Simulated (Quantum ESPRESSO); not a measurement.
# MgO: electron bands

MgO in the cubic space group Fm3̄m, a = 4.194 Å. These bands were computed with PBE in Quantum ESPRESSO (a plane-wave cutoff of 1034 eV). Dots are the computed points. Zero is the top of the valence band.

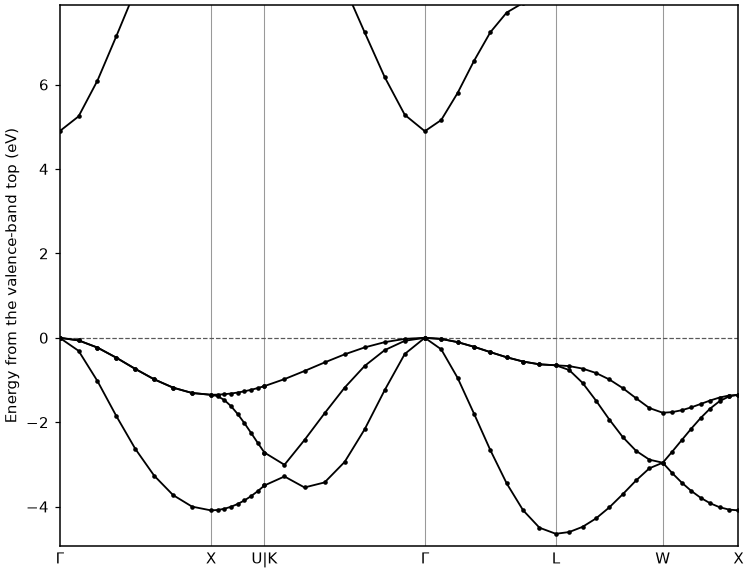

## Read from the plot

1. Where on the path is the highest filled state?
2. Where does the lowest empty state lie?
3. Is the gap on this path direct, and how large is it?

## Answers

1. At Γ.
2. At Γ.
3. Direct, 4.89 eV.

Gaps from PBE tend to fall short of measured ones, often by a third or more.

Measured cost of this study's runs, whether or not they are used above (Quantum ESPRESSO's pw.x, PBE, MgO, 2 atoms, cutoff 76 Ry), all on 4 MPI ranks of Arm Neoverse V1, shared host:

| run | k-mesh | wall time |
| --- | --- | --- |
| SCF | 8×8×8 | 2.1 s |
| bands at fixed density | – | 1.4 s |

Each time is that of one step. Some steps read the files of earlier runs, which need not all be listed here.

[This study's Quantum ESPRESSO runs used version 7.5.]
